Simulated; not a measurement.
## Single-point calculation, with input and output: MoN2

System: MoN2 (P1, 6 atoms in the cell).
Method: DFT PBEsol, scalar-relativistic, plane waves, PAW, no spin polarisation.

The structure derives from a Materials Project entry. It belongs to a series of runs on one base structure; here: cell sheared at random, sigma 0.1, atoms nudged by 0.01 A. Figures and captions count atoms from 1; the log counts them from 0 in places.

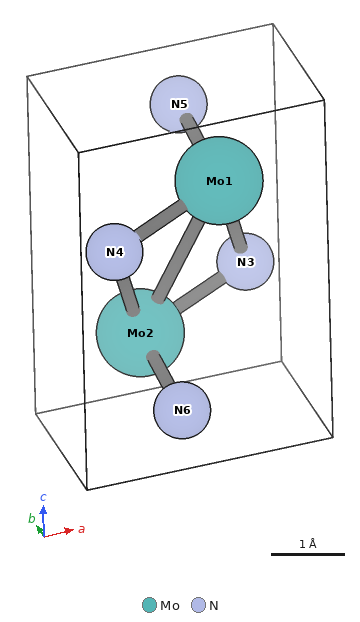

Figure 1. The structure as given in the input (ball-and-stick view of the reduced cell, seen slightly off an axis; atoms are numbered from 1 in the order of the input). An atom can appear more than once, as a periodic image.

## Input file
```yaml
crystal:
  lattice:
    - [4.5419684954, -1.1797916524, 0.5283495695]
    - [4.8958336165, 2.4046210296, 0.8967640797]
    - [-0.9825928144, 0.2636217859, 3.899327449]
  atoms:
    - { symbol: Mo, position: [0.3768806876, 0.3720121644, 0.6887242436] }
    - { symbol: Mo, position: [0.6227505463, 0.6306479766, 0.3125923101] }
    - { symbol: "N", position: [0.1967107306, 0.1948359267, 0.2929321831] }
    - { symbol: "N", position: [0.8033591778, 0.8063885813, 0.7091509989] }
    - { symbol: "N", position: [0.4447044755, 0.4335635773, 0.2187167848] }
    - { symbol: "N", position: [0.5555943823, 0.5625517737, 0.7778834795] }
basis:
  ecutwfc: 420
kpoints:
  mp_grid: { grid: [10, 10, 10] }
hamiltonian:
  xc: pbesol
scf:
  occupations: { method: gaussian, width: 0.15 }
output:
  forces: true
  stress: true
  eigenvalues: true
```

Run on 2 threads of Intel Xeon (Sapphire Rapids), 192 GiB of memory available, shared host.

Command:
```bash
dft run input.yaml --threads 2 --pin off --max-ram 5120MiB --backend cpu --events-out ev --progress --plain --runs-dir out
```

## Log
```
Engine: dft, x86_64-unknown-linux-gnu
Pseudopotentials: kind: paw
Pseudopotential: Mo, paw, valence charge 14, recommended cutoff 420 eV (normal), Mo.paw
Pseudopotential: N, paw, valence charge 5, recommended cutoff 420 eV (normal), N.paw
Functional definition: PBEsol
  exchange = pbesol_x
  correlation = pbesol_c
Crystal: 6 atoms, lattice volume = 67.006 Å³
Basis set: ecut = 420 eV, 1307 PW (Γ), exchange–correlation on 64×80×54 points (8 copies of the dense FFT grid, shifted against one another)
Bands: 30, of which v1, the nominal top of the filled ones, is band 24 counted from 1 (23 counted from 0)
Symmetry: 1 space group operations
Space group: P1 (ITA 1), of the structure as read, at distance tolerance 4.1e-5 Å
k-points: 504 of 1000 (time reversal used)
Non-local potential: Mo, projectors of the file, l = 0: 3, l = 1: 2, l = 2: 2, l = 3: 1
Non-local potential: N, projectors of the file, l = 0: 2, l = 1: 2, l = 2: 1
PAW form: soft (Blöchl's): semilocal exchange-correlation on the pseudo side does not see the compensation charge
PAW frozen core: Mo, regenerated for the run's functional, and the local potential with it (the file was generated under x = pbe(κ = 0.804, μ = 0.2195149727645171), c = pbe(β = 0.06672455060314922))
PAW frozen core: N, regenerated for the run's functional, and the local potential with it (the file was generated under x = pbe(κ = 0.804, μ = 0.2195149727645171), c = pbe(β = 0.06672455060314922))
PAW one-centre angular grid: Mo, 590 points (default); XC on 64 Gauss nodes
PAW one-centre angular grid: N, 110 points (default); XC on 64 Gauss nodes
Initial density: superposition of atomic densities (neutral atoms: chi_scale 0, normalization atom), corrected by the library's trained network
Initial wavefunctions: pseudopotential atomic-orbital guess
Functional: x = pbesol(κ = 0.804, μ = 0.12345679012345678), c = pbesol(β = 0.046)
SCF iter   1: F=—  HF=-11306.376541 eV  |F-HF|=—  |Δ(HF+E_count)|=         —  Δρ=2.24e-2  dr2=3.85e-1  ethr=1.77e-3  ⟨swp⟩=5.4  Hψ=60455  notcnv=0
preconditioner: auto → Kerker (q_TF=auto, 2.581 Å⁻¹)  [metal: Δε(μ)=0.014 eV  Ē_g=8.623 eV  σ=0.150 eV  W_gap=0.05  n_scr=20 (ndim 8)  ℏωp=25.7 eV  f_vac=0.009  D(μ)=1.28/eV (n_scr^D=6)]
SCF iter   2: F=—  HF=-11306.328700 eV  |F-HF|=—  |Δ(HF+E_count)|=   4.78e-2  Δρ=1.03e-2  dr2=8.62e-2  ethr=8.02e-4  ⟨swp⟩=1.0  Hψ=19152  notcnv=0
SCF iter   3: F=—  HF=-11306.314802 eV  |F-HF|=—  |Δ(HF+E_count)|=   1.39e-2  Δρ=1.80e-3  dr2=2.49e-3  ethr=1.80e-4  ⟨swp⟩=2.3  Hψ=19480  notcnv=0
SCF iter   4: F=—  HF=-11306.314149 eV  |F-HF|=—  |Δ(HF+E_count)|=   6.53e-4  Δρ=5.02e-4  dr2=3.46e-4  ethr=5.18e-6  ⟨swp⟩=2.1  Hψ=21013  notcnv=0
SCF iter   5: F=—  HF=-11306.314115 eV  |F-HF|=—  |Δ(HF+E_count)|=   3.43e-5  Δρ=1.76e-4  dr2=4.59e-5  ethr=7.20e-7  ⟨swp⟩=2.5  Hψ=21508  notcnv=0
SCF iter   6: F=—  HF=-11306.314111 eV  |F-HF|=—  |Δ(HF+E_count)|=   3.60e-6  Δρ=6.30e-5  dr2=4.98e-6  ethr=9.57e-8  ⟨swp⟩=2.3  Hψ=21184  notcnv=0  defer=109
SCF iter   7: F=—  HF=-11306.314112 eV  |F-HF|=—  |Δ(HF+E_count)|=   7.39e-7  Δρ=1.70e-5  dr2=2.77e-7  ethr=1.04e-8  ⟨swp⟩=2.0  Hψ=20368  notcnv=0  defer=110
SCF iter   8: F=-11306.314112 eV  HF=-11306.314112 eV  |F-HF|=1.77e-9  |Δ(HF+E_count)|=   7.59e-8  Δρ=3.96e-6  dr2=1.08e-8  ethr=2.08e-10  ⟨swp⟩=9.0  Hψ=59918  notcnv=0
SCF 1 converged in 8 iterations: F = -11306.314112 eV  dr2 = 1.08e-8
  greatest PAW one-centre occupation: 0.999 electrons in one spin orbital (limit 2), on the Mo atom at site 0 (counted from 0), in its partial waves of l = 0
```

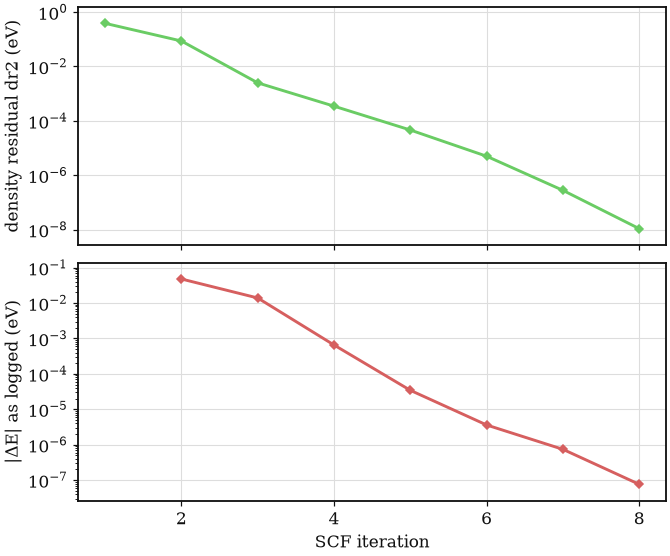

Figure 2. Convergence of the self-consistent field: density residual dr2 and size of the energy change against the SCF iteration. The residual falls at every step.

```
SCF converged after 8 iterations
Free energy (F): -11306.314112 eV
Harris-Foulkes:  -11306.314112 eV  (|F-HF|=1.77e-9)
Internal energy: -11306.298193 eV  (E = F + TS)
E sigma→0 (E₀):  -11306.306152 eV
Entropy (-TS):   -0.015919 eV (-2.653 meV/atom)
Fermi energy:    12.817484 eV
--- Per-component energies (eV) ---
  E_band       = -268.667790
  E_kinetic    = 1403.466419
  E_local      = -3147.210298  (includes V_loc(G=0)·N_el)
  E_nonlocal   = 473.262929
  E_hartree    = 1062.539390
  E_xc         = -600.909914
  E_vxc        = -758.262482  (∫ρ·V_xc dr)
  E_paw        = -6775.875909  (= ΣΔE_a)
  E_vpaw       = -365.005196  (= ΣTr[D̂ρ^β])
  E_aug_tail   = 0.000488  (compensation charges beyond the density's cutoff)
  E_ewald      = -3722.102292
  E_core_change = 0.530994  (= ΣΔE_core)
  E_smearing   = -0.015919  (= −TS)
  E_closure    = -0.000000  (closes the sum)
  Σ components = -11306.314112   (vs F -11306.314112, Δ=0.00e0)
--- Forces (eV/Å), atoms counted from 1 ---
  atom   1  Mo    -1.42672319    -1.11615036    -0.61261904
  atom   2  Mo     0.79862949     0.81477380     0.23547375
  atom   3  N      0.63845276    -0.34814672    -0.07695622
  atom   4  N     -0.82674060     0.57656705     0.01830308
  atom   5  N     -2.22626581    -0.47973747     0.93276681
  atom   6  N      3.04265489     0.55269209    -0.49696508
  max |Σ_I F_I| component: 7.54e-6 eV/Å
--- Stress (GPa, compression-positive) ---
       43.132547     -11.564630       2.583118
      -11.564628       8.548183     -14.900005
        2.583120     -14.900008      -6.953224
  P = ⅓ Tr σ = 14.9092 GPa (149.092 kbar)
--- Band table (eV; the first three rows and the last of 504) ---
  k-point 0: bands = ["-49.0279", "-48.9416", "-23.6923", "-23.2498", "-23.2112", "-23.1479", "-23.1357", "-22.9345", "-3.4121", "-1.1916", "-0.9990", "-0.7239", "6.0606", "6.6154", "6.8209", "7.4531", "7.9268", "9.3723", "9.6203", "10.0597", "10.7992", "11.5941", "12.0692", "12.7006", "13.1056", "14.0136", "14.9209", "16.1943", "16.4450", "16.8508"]
  k-point 1: bands = ["-49.0272", "-48.9422", "-23.6874", "-23.2584", "-23.2095", "-23.1518", "-23.1309", "-22.9395", "-3.3453", "-1.2283", "-0.9916", "-0.6897", "5.9294", "6.6485", "7.0126", "7.3861", "7.9414", "9.3272", "9.4913", "10.2269", "10.6681", "11.7735", "11.9676", "12.4878", "13.1925", "13.8808", "14.8204", "15.8402", "16.2738", "17.2870"]
  k-point 2: bands = ["-49.0254", "-48.9437", "-23.6738", "-23.2792", "-23.2071", "-23.1560", "-23.1247", "-22.9525", "-3.1565", "-1.3239", "-0.9829", "-0.6056", "5.7796", "6.7450", "7.1493", "7.4152", "7.9837", "9.0743", "9.5073", "10.3195", "10.4787", "11.4880", "12.0128", "12.2335", "13.2411", "13.9080", "14.6757", "15.2048", "16.3717", "17.6223"]
  k-point 503: bands = ["-49.0029", "-48.9653", "-23.6000", "-23.4621", "-23.2467", "-23.2130", "-22.9785", "-22.9317", "-2.3618", "-1.4787", "-1.1710", "-0.4767", "6.1692", "6.4148", "7.0880", "7.5373", "7.7949", "8.2855", "9.0673", "9.7163", "10.9399", "11.2108", "11.6870", "11.9727", "13.1865", "14.2440", "14.4279", "15.2592", "16.9800", "17.4089"]
```

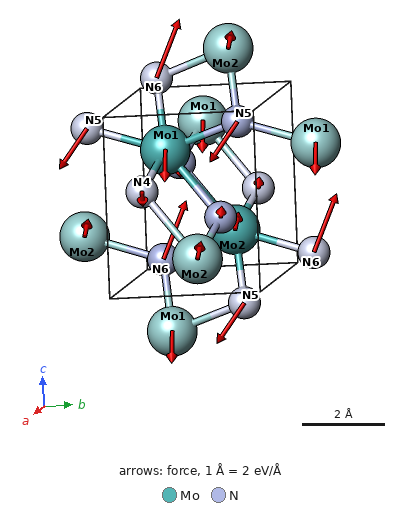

Figure 3. Forces on the atoms as red arrows (ball-and-stick view of the reduced cell, seen slightly off an axis; neighbours outside the cell are drawn fainter; atoms are numbered from 1 in the order of the input). The largest act on N6 (3.13 eV/Å); N5 (2.46 eV/Å); Mo1 (1.91 eV/Å); Mo2 (1.16 eV/Å), among others. The geometry is not a stationary point of this energy.

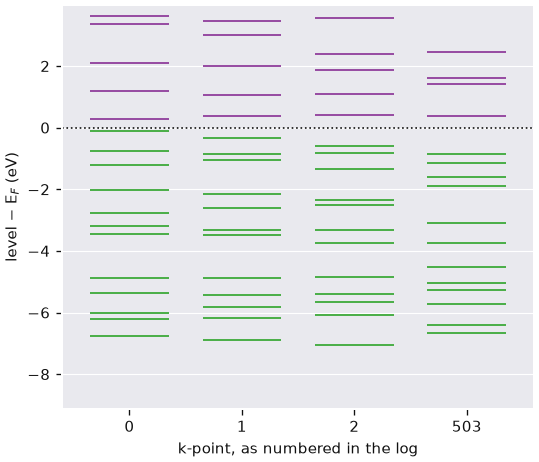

Figure 4. Kohn–Sham levels near the Fermi level (dotted) at the few k-points that the log prints; levels within 0.02 eV of each other stand side by side. The system is metallic on the full mesh.

## Results in brief

```csv
quantity,value
outcome,converged
space group (tolerance 0.01 Å),P1 (1)
electrons treated,48
free energy,−11306.3141 eV
Fermi energy,12.817 eV
gap on the k-point mesh,none (metallic)
pressure,14.91 GPa
largest force (length of the vector),3.132 eV/Å
wall time,47 s (CPU time 90 s)
peak memory,0.98 GiB
```
